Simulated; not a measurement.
**Al₂Cl₂F₄: single points with varied inputs**

Aim: run Al₂Cl₂F₄ under a spread of inputs, and see what each costs and gives.

The runs use an electronic-structure code, Gaussian basis; the settings change from run to run.

## Step 1: The relaxed structure

The geometry comes from an earlier relaxation with PBE0-D4 in a triple-zeta def2 set; it is a stationary point, not always the lowest conformer.

8 atoms, charge 0, spin multiplicity 1.

Atoms are counted from 1 here; the program's logs count them from 0.

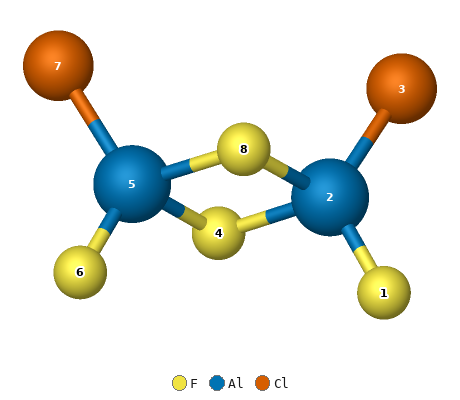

The geometry (fluorine yellow, aluminium blue, chlorine orange); atoms are numbered from 1 in the order of the file.

Coordinates:

```csv
atom,x (Å),y (Å),z (Å)
F1,-0.15010,-1.26625,2.27767
Al2,0.56842,-0.91473,0.85767
Cl3,2.33364,-1.76781,0.22002
F4,-0.66739,-0.84805,-0.45319
Al5,-0.68954,0.93102,-0.74375
F6,-2.08051,1.56614,-0.17978
Cl7,0.15177,1.43364,-2.55756
F8,0.53373,0.86603,0.57891
```

## Step 2: wB97/6-31G

Options: charge -1, multiplicity 2, restricted open-shell orbitals, high accuracy.

The input, in.yaml:

```yaml
crystal:
  periodic: [false, false, false]
  atoms:
    - {symbol: F, position_ang: [-0.150104, -1.266245, 2.277671]}
    - {symbol: Al, position_ang: [0.568415, -0.914732, 0.857666]}
    - {symbol: Cl, position_ang: [2.333642, -1.767805, 0.220019]}
    - {symbol: F, position_ang: [-0.667391, -0.848049, -0.453194]}
    - {symbol: Al, position_ang: [-0.689536, 0.931024, -0.743746]}
    - {symbol: F, position_ang: [-2.080514, 1.566141, -0.179782]}
    - {symbol: Cl, position_ang: [0.151773, 1.433642, -2.557563]}
    - {symbol: F, position_ang: [0.533725, 0.866034, 0.578908]}
basis:
  gaussian: {orbitals: 6-31G}
total_charge: -1
magnetization: {spin_polarized: false, initial_magnetization: 1}
hamiltonian: {xc: {name: wB97}}
accuracy: high
```

On the command line:

```
dft run in.yaml --threads 4 --pin off --events-out ev --progress --plain --max-ram 11315MiB
```

The program printed:

```text
Functional definition: wB97
  name "wB97"
  cite "Chai & Head-Gordon, J. Chem. Phys. 128, 084106 (2008) doi:10.1063/1.2834918"
  cite "Becke, J. Chem. Phys. 107, 8554 (1997) doi:10.1063/1.475007"
  parameter omega = 0.4/bohr
  parameter cx1 = 1.13116
  parameter cx2 = -2.74915
  parameter cx3 = 12.0900
  parameter cx4 = -5.71642
  parameter css1 = -2.55352
  parameter css2 = 11.8926
  parameter css3 = -26.9452
  parameter css4 = 17.0927
  parameter cos1 = 3.99051
  parameter cos2 = -17.0066
  parameter cos3 = 1.07292
  parameter cos4 = 8.88211
  # The coefficients of nought are those of the uniform gas.
  exchange = spin_sum(e_x_unif_sr(omega)*poly(b97_u_x, 1, cx1, cx2, cx3, cx4)) + exact_x_lr(omega)
  correlation = spin_sum(e_c_pw_same_spin*poly(b97_u_same, 1, css1, css2, css3, css4))
      + integral(e_c_pw_opposite_spin*poly(b97_u_opposite, 1, cos1, cos2, cos3, cos4))
2008 factors; integrals over basis functions are off by at most 4.7e-9 eV
638 factors; integrals over basis functions are off by at most 2.0e-9 eV
mean field evaluation 1: about -49107.7405 eV, gradient 3.6e1 eV
mean field evaluation 2: about -49107.7379 eV, gradient 3.6e1 eV
mean field evaluation 4: about -49110.7426 eV, gradient 2.7e0 eV
mean field evaluation 8: about -49110.7638 eV, gradient 1.0e-1 eV
mean field evaluation 16: about -49110.7638 eV, gradient 7.2e-5 eV
mean field evaluation 32: about -48943.1602 eV, gradient 3.4e2 eV
mean field -49110.76384986 eV, -1804.7872830111 hartree, gradient 6.2e-8 eV, S^2 0.750000; 2 other end points of the search recorded, 0 dependent functions left out
reference -49110.76384895 eV, -1804.7872829777 hartree; 49, 48 occupied and 39, 40 virtual orbitals, 2008 factors
Total energy: -49110.76384895 eV, -1804.7872829777 hartree
```

Run time: 32 s. Hardware: 4 threads of Arm Neoverse V2, shared host; peak memory 1.1 GiB.

## Step 3: B2PLYP/def2-mTZVPP

This run has high accuracy.

in.yaml: that of step 2 with these lines changed.

```diff
@@ -12,6 +12,5 @@
 basis:
-  gaussian: {orbitals: 6-31G}
-total_charge: -1
-magnetization: {spin_polarized: false, initial_magnetization: 1}
-hamiltonian: {xc: {name: wB97}}
+  gaussian: {orbitals: def2-mTZVPP}
+hamiltonian: {xc: {name: B2PLYP}}
 accuracy: high
+output: {forces: true}
```

The command is unchanged.

The program printed, shortened:

```text
Functional definition: B2PLYP
  name "B2PLYP"
  cite "Grimme, J. Chem. Phys. 124, 034108 (2006) doi:10.1063/1.2148954"
  cite "Becke, Phys. Rev. A 38, 3098 (1988) doi:10.1103/PhysRevA.38.3098"
  cite "Lee, Yang & Parr, Phys. Rev. B 37, 785 (1988) doi:10.1103/PhysRevB.37.785"
[...]
3759 factors; integrals over basis functions are off by at most 5.5e-8 eV
[...]
mean field -49094.34395186 eV, -1804.1838628895 hartree, gradient 3.2e-8 eV, S^2 0.000000; 0 other end points of the search recorded, 0 dependent functions left out
24 core orbitals not correlated: weight in the atoms' cores, before any rotation towards them, 1.000 or more for the frozen orbitals, at most 0.000 for the correlated occupied ones
reference -49094.34398205 eV, -1804.1838639987 hartree; 24, 24 occupied and 146, 146 virtual orbitals, 3759 factors
second order -41.99696587 eV of doubles, -0.00000000 eV of singles
[...]
Total energy: -49105.68316283 eV, -1804.6005712066 hartree
Atom 0 at    -0.150104    -1.266245     2.277671 Å, force    -0.184834    -0.092754     0.369155 eV/Å
Atom 1 at     0.568415    -0.914732     0.857666 Å, force     0.128256    -0.067300    -0.037480 eV/Å
Atom 2 at     2.333642    -1.767805     0.220019 Å, force     0.252483    -0.128995    -0.079546 eV/Å
Atom 3 at    -0.667391    -0.848049    -0.453194 Å, force    -0.134176    -0.193431    -0.117515 eV/Å
Atom 4 at    -0.689536     0.931024    -0.743746 Å, force     0.053046     0.042981    -0.133160 eV/Å
Atom 5 at    -2.080514     1.566141    -0.179782 Å, force    -0.361297     0.166188     0.144475 eV/Å
Atom 6 at     0.151773     1.433642    -2.557563 Å, force     0.109809     0.080302    -0.261144 eV/Å
Atom 7 at     0.533725     0.866034     0.578908 Å, force     0.136713     0.193011     0.115214 eV/Å
Dipole moment:     0.098212    -0.013200    -0.092351 e Å
```

Wall time 47 s (4 threads of Arm Neoverse V2, shared host); peak memory 1.4 GiB.

Largest force 0.423 eV/Å, dipole 0.65 D.

## Step 4: wPBEh/def2-TZVP

Options: atoms shaken by 0.15 Å, a grid of angular degree 11, high accuracy.

The input, in.yaml:

```yaml
crystal:
  periodic: [false, false, false]
  atoms:
    - {symbol: F, position_ang: [-0.150369, -1.199295, 2.117057]}
    - {symbol: Al, position_ang: [0.702199, -0.816457, 1.013597]}
    - {symbol: Cl, position_ang: [2.456166, -1.741445, 0.415590]}
    - {symbol: F, position_ang: [-0.801751, -0.532455, -0.334343]}
    - {symbol: Al, position_ang: [-0.689874, 0.695435, -0.635491]}
    - {symbol: F, position_ang: [-1.870138, 1.529133, -0.333825]}
    - {symbol: Cl, position_ang: [0.027697, 1.385496, -2.697583]}
    - {symbol: F, position_ang: [0.500950, 0.593359, 0.310055]}
basis:
  gaussian: {orbitals: def2-TZVP, final_grid: {core_spheres: 5, valence_spheres: 4, degree: 11}}
hamiltonian: {xc: {name: wPBEh}}
accuracy: high
output: {forces: true}
```

The command is unchanged.

The program printed, shortened:

```text
Functional definition: wPBEh
  name "wPBEh"
  cite "Heyd, Scuseria & Ernzerhof, J. Chem. Phys. 118, 8207 (2003) doi:10.1063/1.1564060"
  cite "Krukau, Vydrov, Izmaylov & Scuseria, J. Chem. Phys. 125, 224106 (2006) doi:10.1063/1.2404663"
  cite "Heyd & Scuseria, J. Chem. Phys. 120, 7274 (2004) doi:10.1063/1.1668634"
  cite "Ernzerhof & Perdew, J. Chem. Phys. 109, 3313 (1998) doi:10.1063/1.476928"
  cite "Perdew, Burke & Ernzerhof, Phys. Rev. Lett. 77, 3865 (1996) doi:10.1103/PhysRevLett.77.3865"
  parent pbe
[...]
4532 factors; integrals over basis functions are off by at most 2.2e-8 eV
129 factors; integrals over basis functions are off by at most 1.4e-9 eV
[...]
mean field -49095.14398747 eV, -1804.2132636557 hartree, gradient 1.7e-8 eV, S^2 0.000000; 0 other end points of the search recorded, 0 dependent functions left out
[...]
reference -49095.14399193 eV, -1804.2132638195 hartree; 48, 48 occupied and 224, 224 virtual orbitals, 4532 factors
Total energy: -49095.14399193 eV, -1804.2132638195 hartree
Atom 0 at    -0.150369    -1.199295     2.117057 Å, force    -5.636831    -2.449220     7.794094 eV/Å
Atom 1 at     0.702199    -0.816457     1.013597 Å, force     6.199528    -1.752758    -6.251420 eV/Å
Atom 2 at     2.456166    -1.741445     0.415590 Å, force    -0.257590     0.207087     0.092948 eV/Å
Atom 3 at    -0.801751    -0.532455    -0.334343 Å, force    -6.755494   -38.714195     6.578372 eV/Å
Atom 4 at    -0.689874     0.695435    -0.635491 Å, force     3.505435    31.316198   -17.328574 eV/Å
Atom 5 at    -1.870138     1.529133    -0.333825 Å, force    -6.364053     4.798809     2.093091 eV/Å
Atom 6 at     0.027697     1.385496    -2.697583 Å, force    -0.298161    -0.692958     1.623074 eV/Å
Atom 7 at     0.500950     0.593359     0.310055 Å, force     9.607166     7.287036     5.398415 eV/Å
Dipole moment:     0.334945    -0.460778     0.921256 e Å
```

Run time: 22 s. Hardware: 4 threads of Arm Neoverse V2, shared host; peak memory 2.2 GiB.

Largest force 39.846 eV/Å, dipole 5.20 D.

## Step 5: wPBEh/x2c-TZVPPall

Options: atoms shaken by 0.15 Å.

The input, in.yaml:

```yaml
crystal:
  periodic: [false, false, false]
  atoms:
    - {symbol: F, position_ang: [-0.092201, -1.633051, 2.409506]}
    - {symbol: Al, position_ang: [0.476258, -0.694643, 0.654624]}
    - {symbol: Cl, position_ang: [2.241291, -1.873575, 0.379249]}
    - {symbol: F, position_ang: [-0.749129, -0.855172, -0.726608]}
    - {symbol: Al, position_ang: [-0.532828, 0.919121, -0.906044]}
    - {symbol: F, position_ang: [-2.158943, 1.520215, -0.226504]}
    - {symbol: Cl, position_ang: [0.119977, 1.405444, -2.290247]}
    - {symbol: F, position_ang: [0.431360, 0.498651, 0.712335]}
basis:
  gaussian: {orbitals: x2c-TZVPPall}
hamiltonian: {xc: {name: wPBEh}}
output: {forces: true}
```

Same command.

The program printed, shortened:

```text
Functional definition: wPBEh
  name "wPBEh"
  cite "Heyd, Scuseria & Ernzerhof, J. Chem. Phys. 118, 8207 (2003) doi:10.1063/1.1564060"
  cite "Krukau, Vydrov, Izmaylov & Scuseria, J. Chem. Phys. 125, 224106 (2006) doi:10.1063/1.2404663"
  cite "Heyd & Scuseria, J. Chem. Phys. 120, 7274 (2004) doi:10.1063/1.1668634"
  cite "Ernzerhof & Perdew, J. Chem. Phys. 109, 3313 (1998) doi:10.1063/1.476928"
  cite "Perdew, Burke & Ernzerhof, Phys. Rev. Lett. 77, 3865 (1996) doi:10.1103/PhysRevLett.77.3865"
  parent pbe
[...]
1804 factors; their error is unknown
107 factors; integrals over basis functions are off by at most 2.3e-7 eV
[...]
mean field -49200.29995245 eV, -1808.0776740913 hartree, gradient 1.9e-5 eV, S^2 0.000000; 0 other end points of the search recorded, 0 dependent functions left out
[...]
reference -49200.30000154 eV, -1808.0776758954 hartree; 48, 48 occupied and 244, 244 virtual orbitals, 1804 factors
Total energy: -49200.30000154 eV, -1808.0776758954 hartree
Relativity: scalar
Atom 0 at    -0.092201    -1.633051     2.409506 Å, force     0.661079     2.204765    -3.580056 eV/Å
Atom 1 at     0.476258    -0.694643     0.654624 Å, force     2.175152   -60.069272     2.606976 eV/Å
Atom 2 at     2.241291    -1.873575     0.379249 Å, force    -0.626654     0.864344    -0.470646 eV/Å
Atom 3 at    -0.749129    -0.855172    -0.726608 Å, force     1.003398     0.769064     0.683691 eV/Å
Atom 4 at    -0.532828     0.919121    -0.906044 Å, force   -14.992924    -5.760830    20.552583 eV/Å
Atom 5 at    -2.158943     1.520215    -0.226504 Å, force     3.624685    -1.062950    -1.197413 eV/Å
Atom 6 at     0.119977     1.405444    -2.290247 Å, force    10.206435     7.501620   -20.422766 eV/Å
Atom 7 at     0.431360     0.498651     0.712335 Å, force    -2.051171    55.553259     1.827631 eV/Å
Dipole moment:     0.341851     0.996027    -1.193389 e Å
```

Wall time 9.5 s (4 threads of Arm Neoverse V2, shared host); peak memory 1.3 GiB.

Largest force 60.165 eV/Å, dipole 7.64 D.

(Part 1 of 2 ends here.)
